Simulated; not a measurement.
# Magnetic order in a calculation of MnSb₂O₆

MnSb₂O₆ in the trigonal space group P321. Collinear spins, PBEsol+U. Red arrows stand for moments up, blue ones for moments down; the arrows' direction in space is only a way to draw them. Other atoms are drawn small. Thin lines mark a cell that repeats in the calculation.

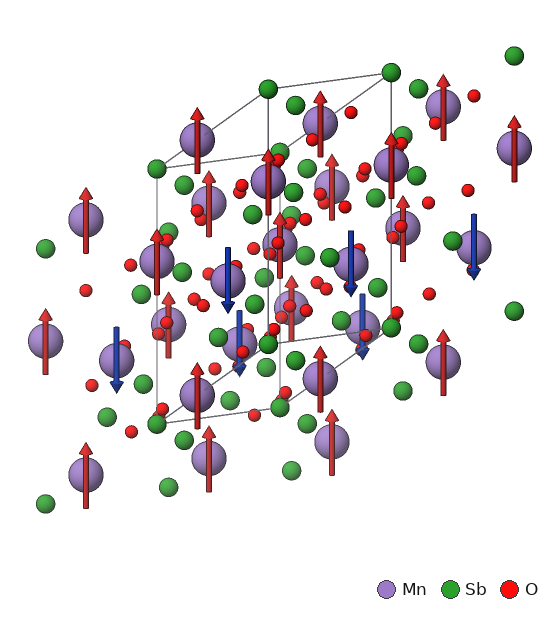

The Mn atoms carry 4.22 μB each, as the program attributes them to the atoms. The moments don't cancel: 5.00 μB remain in this cell. Whether this order is the lowest in energy takes runs of other orders to tell.

Cost of the run (SCF, PBEsol+U, spin-polarised, MnSb2O6, 27 atoms, k-mesh 4×4×6, cutoff 420 eV): 4.6 s of wall time on 1 × NVIDIA GB200 (shared by up to 2 runs) with 32 threads of Arm Neoverse V2, shared host.
